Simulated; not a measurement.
# Sb_C in SiC (P6_3mc), charge +1, part 2 of 2

One charge state (+1) of a substitutional impurity in SiC (P6_3mc), run in a cell of 108 host atoms with 1 C taken out and 1 Sb put in.

Plane-wave PAW DFT, r2SCAN; relaxation and single points of a defect supercell at fixed charge in a uniform background.

So far: The starting structure; Relaxation, r2SCAN.

### Step 3. Single point on the relaxed structure

Level of this step: plane-wave PAW DFT, r2SCAN; single point of a charged defect supercell on the structure relaxed with r2SCAN; PAW set soft_1.

The relaxed structure is kept and the sampling changed to a 2×2×2 shifted mesh. This run also reports how far each state near the gap is spread.

The sampling is now a 2×2×2 shifted mesh.

qp1.point/input.yaml

```yaml
crystal:
  checkpoint: "../qp1.relax.run"
  host: checkpoint
total_charge: 1
basis:
  ecutwfc: 500
  xc_grid: 2
hamiltonian:
  xc: r2scan
  pseudopotentials: { kind: paw, paw: { folder: soft_1 } }
kpoints:
  mp_grid: { grid: [2, 2, 2], shift: [0.5, 0.5, 0.5] }
scf:
  occupations: { method: fermi_dirac, width: 0.01 }
  max_iter: 80
output:
  forces: true
  eigenvalues: true
  charged_corrections:
    epsilon: [7.09, 7.09, 7.35]
    static_epsilon: [10.43, 10.43, 10.95]
    defect_position: [0.555556, 0.444444, 0.541528]
  eigenstates: { localisation: true }
  populations: true
  band_densities: [{ bands: [v1, v1] }, { bands: [c1, c1] }]
  write_density: true
  write_potential: true
  volumetric_format: npy
checkpoint:
  read: "../qp1.relax.run"
  write: "../qp1.point.run"
  compress: false
  write_wavefunctions: false
  write_every: 100000
```

Run with:

```console
> dft run input.yaml --threads 4 --pin off --max-ram 15073MiB --backend cpu --events-out ev --progress --plain --runs-dir out
```

Numbers of over 12 decimals in the logs are rounded to 6 here.

The program printed:

```text
[...]
crystal.checkpoint: the structure is that of <dir>, a `relax` run, at its step 7: its result, under r2scan at a charge of 1 e; 108 atoms read, 0 with a starting moment; crystal.structure_sha256 for this input is
[...]
Crystal: 108 atoms, lattice volume = 1116.095 Å³
Basis set: ecut = 500 eV, 28399 PW (Γ), exchange–correlation on 144×144×240 points (8 copies of the dense FFT grid, shifted against one another)
Bands: 329, of which v1, the nominal top of the filled ones, is band 221 counted from 1 (220 counted from 0)
Symmetry: 1 space group operations
[...]
k-points: 4 of 8 (time reversal used)
[...]
SCF iter   6: F=-54382.900260 eV  HF=-54382.900260 eV  |F-HF|=1.26e-8  |Δ(HF+E_count)|=   7.30e-8  Δρ=2.02e-6  dr2=5.03e-8  dr2_τ=4.47e-9  ethr=2.26e-11  ⟨swp⟩=15.8  Hψ=10616  notcnv=0
SCF 1 converged in 6 iterations: F = -54382.900260 eV  dr2 = 5.03e-8
[...]
SCF converged after 6 iterations
Free energy (F): -54382.900260 eV
[...]
Internal energy: -54382.900260 eV  (E = F + TS)
E sigma→0 (E₀):  -54382.900260 eV
Fermi energy:    11.085702 eV
[...]
--- Forces (eV/Å), atoms counted from 1 ---
  atom   1  Si     0.04086849    -0.03071057     0.03856303
  atom   2  Si    -0.05194102     0.01420709     0.03192616
  [... 8 atoms left out ...]
  atom  11  C     -0.12940714    -0.09944372    -0.04374299
  [... 35 atoms left out ...]
  atom  47  C      0.02122287     0.06711701    -0.02643901
  [... 3 atoms left out ...]
  atom  51  Si     0.07129258    -0.04355667     0.00941651
  [... 1 atom left out ...]
  atom  53  Si     0.06715470     0.10941840     0.00189072
  [... 5 atoms left out ...]
  atom  59  Sb     0.00856725    -0.00618713     0.01601430
  [... 11 atoms left out ...]
  atom  71  C     -0.07562022     0.00842591    -0.05392423
  [... 17 atoms left out ...]
  atom  89  Si     0.03428851    -0.01273590     0.07745241
  [... 5 atoms left out ...]
  atom  95  C     -0.05250722    -0.05873218    -0.03460985
  [... 5 atoms left out ...]
  atom 101  Si    -0.05898915    -0.10934050    -0.00161339
  [... 5 atoms left out ...]
  atom 107  C      0.01638691     0.15344867    -0.04468594
  [... 1 atom left out ...]
  max |Σ_I F_I| component: 3.66e-2 eV/Å
[...]
F Makov-Payne    = n/a  (the rows are of the electrons' constant alone; dft place-levels tells what screens the charge)
[...]
--- Band table (eV) ---
[...]
[... further k-points left out ...]
--- Löwdin populations: 108 sites ---
  site symbol       q [e]
     0     Si      2.9250
     1     Si      2.9240
  [... 8 atoms left out ...]
    10      C      4.9711
  [... 35 atoms left out ...]
    46      C      4.9689
  [... 3 atoms left out ...]
    50     Si      3.1613
  [... 1 atom left out ...]
    52     Si      3.1773
  [... 5 atoms left out ...]
    58     Sb     14.6203
  [... 11 atoms left out ...]
    70      C      4.9692
  [... 17 atoms left out ...]
    88     Si      3.1820
  [... 5 atoms left out ...]
    94      C      4.9688
  [... 5 atoms left out ...]
   100     Si      3.1776
  [... 5 atoms left out ...]
   106      C      4.9711
  [... 1 atom left out ...]
  spilling = 0.010108 (of n_electrons = 442.000000)
--- Band densities, each state counted as filled ---
  window                                       electrons  max residual (eV)  cut levels
  bands: [v1, v1]                               2.000000             1.8e-9           0
  bands: [c1, c1]                               2.000000             4.3e-4           0
```

It took 3.5 min on 4 threads of Arm Neoverse V1, shared host; peak memory 8.1 GiB.

In the SCF lines HF is the Harris–Foulkes energy and dr2 the Hartree energy of the density residual, in eV; the loop may stop once dr2 is under the threshold and the program's other checks hold. Hψ counts applications of the Hamiltonian.

Under r2SCAN at a 2×2×2 shifted mesh the largest force component on this structure is 0.15 eV/Å, so it isn't at rest in these settings.

States next to the filling edge at the first k-point, on the run's own zero (eigenstates.tsv). The participation number counts the atoms that a state is spread over, of 108; bands count from 0.

```tsv
spin	band	energy (eV)	occupation	participation	largest share on	share
both	215	9.068	2.00	67.1	Sb59	0.04
both	216	9.171	2.00	66.0	C43	0.04
both	217	9.262	2.00	72.1	Sb59	0.03
both	218	9.357	2.00	55.1	Sb59	0.08
both	219	9.608	2.00	27.1	Sb59	0.13
both	220	9.743	2.00	16.5	Sb59	0.17
both	221	12.249	0.00	60.6	Si51	0.04
both	222	12.518	0.00	100.5	Si75	0.02
both	223	12.717	0.00	73.7	Si64	0.03
both	224	12.819	0.00	97.4	Si4	0.02
both	225	12.997	0.00	94.5	Si87	0.02
```

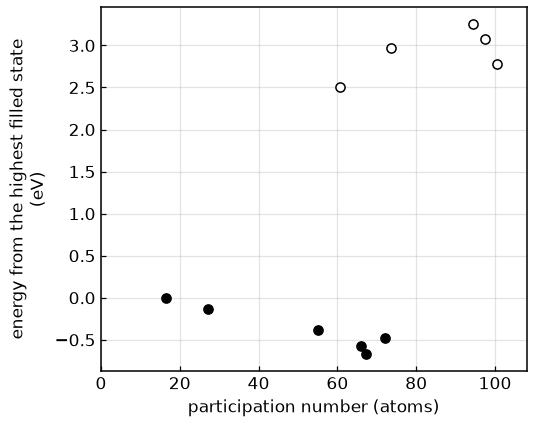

States next to the filling edge at the first k-point: energy against spread. Filled marks are occupied, open marks empty.

Under r2SCAN at the first k-point of a 2×2×2 shifted mesh, the highest filled state is spread over 16 of 108 atoms, and the lowest empty one, 2.51 eV above it, is spread over 61 of 108 atoms.

Valence electrons by atom (Löwdin), nearest atoms first, with the excess over far atoms of the same element, which can also hold differences between inequivalent host sites (the log counts sites from 0):

```tsv
atom	distance from the centre (Å)	electrons	excess
Sb59	0.05	14.620	-
Si89	2.26	3.182	0.250
Si101	2.28	3.178	0.246
Si53	2.28	3.177	0.245
Si51	2.34	3.161	0.229
C95	3.13	4.969	-0.009
C47	3.13	4.969	-0.008
C11	3.13	4.971	-0.006
```

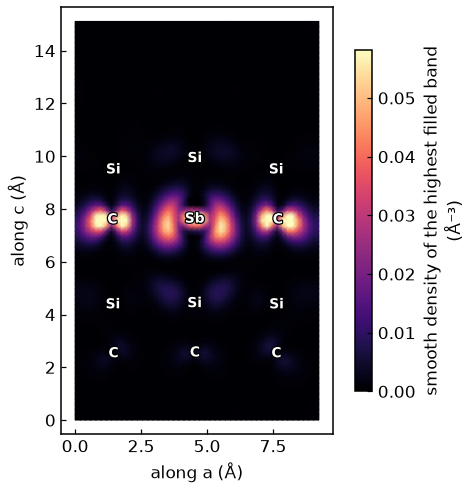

Smooth density of the highest filled band in the ac plane at fractional y = 0.444, through the centre, with atoms of Si and C and Sb within 0.45 Å of it.

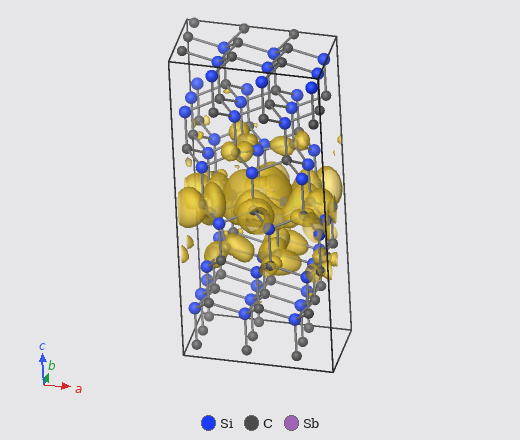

Surface of smooth density of the highest filled band = 0.0059 Å⁻³, which holds about 70 % of the integral of its size. Bonds to atoms that aren't drawn are left out.

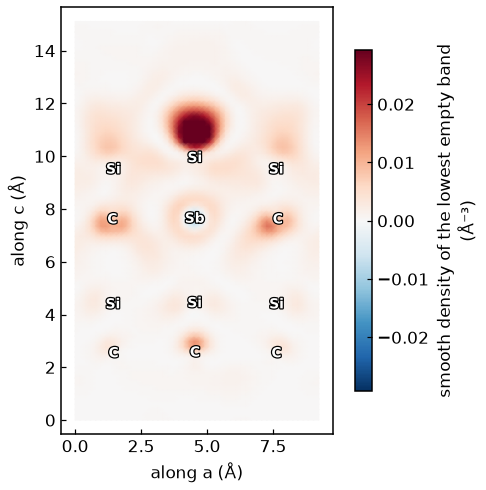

Smooth density of the lowest empty band in the ac plane at fractional y = 0.444, through the centre, with atoms of Si and C and Sb within 0.45 Å of it.

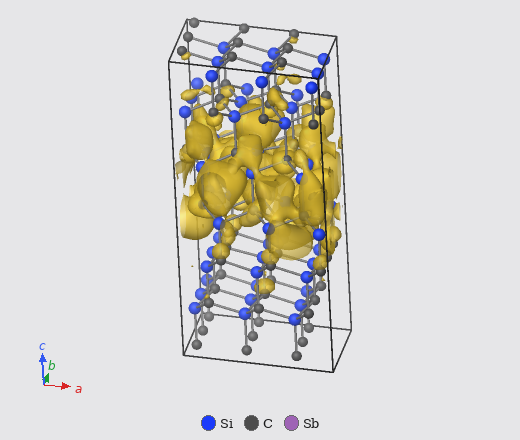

Surfaces of smooth density of the lowest empty band = ±0.0042 Å⁻³, which hold about 50 % of the integral of its size. The two colours are the two signs. Bonds to atoms that aren't drawn are left out.

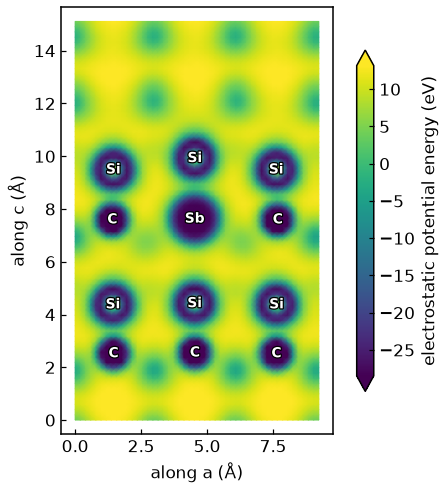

Electrostatic potential energy in the ac plane at fractional y = 0.444, through the centre, with atoms of Si and C and Sb within 0.45 Å of it. With pseudopotentials it is smooth inside the atoms' cores, unlike the true potential.

From the caveats of place-levels on the r2SCAN run of this state at a 2×2×2 shifted mesh, each cut to its opening words:

- charge +1: it parts from the run at its places by a charge that spreads by about 2.8 Å along one vector (1.4 Å or more is wide), by its potential at epsilon [7.09, 7.09, [...]

### Step 4. Summary of results

```
charge                                                                 : +1
total moment                                                           : none, the run has no spin polarisation
energy gained in the first finished relaxation of this state as set up : 17.81 eV, from the randomly displaced start
largest displacement from the ideal sites                              : 0.45 Å
neighbours of Sb59                                                     : Si 2.29, Si 2.29, Si 2.29, Si 2.30, C 3.13, C 3.13, C 3.13, C 3.13, C 3.14, C 3.14, C 3.15, C 3.16, C 3.16 Å
move of Sb59 off its site                                              : 0.05 Å
highest filled state at the first k-point                              : spread over 16 of 108 atoms
lowest empty state at the first k-point                                : 2.51 eV above it, spread over 61 of 108 atoms
```

**Reading.** At charge +1 the cell relaxes by 17.81 eV from its start (a figure that depends in part on that start) in its first finished relaxation; after the last one (r2SCAN) atoms stand up to 0.45 Å from the ideal sites; at the first k-point the highest filled state is spread over 16 of 108 atoms and the lowest empty one lies 2.51 eV above it. place-levels (r2SCAN) holds charge +1 at 0 μB, and puts (+1/0) at 2.31 eV above the valence top, with a gap of 2.37 eV. The energy fell by 17.815 eV from the randomly displaced start; against the sites as typed, Si51 ends farthest off, by 0.45 Å. Against a neutral run at the same places, place-levels reads the difference in charge as wide (2.82 Å where it is widest against the cell, wide from 1.39 Å); the carrier so read can be that of either run. What this leaves open: r2SCAN makes the gap too small and tends to spread out bound carriers; spin–orbit coupling, which can matter with heavy atoms, is left out; force components of up to 0.15 eV/Å remain in a run at the final settings.

[Logs are printed without paths, hosts, clocks, repeated set-up lines and the standing remarks that a program may print on its own settings, such as how far it seeks lower states.]

[Hosts, paths, dates, database ids (printed as entryN), source tags and the programs' standing remarks are cut or masked in the printed files.]

[A defect's name tells the site on which it was built; relaxed atoms can leave that site.]

[For some hosts the program warned that the k-mesh of the response run may be too coarse for force constants and the static dielectric constant; such warnings are not shown here.]
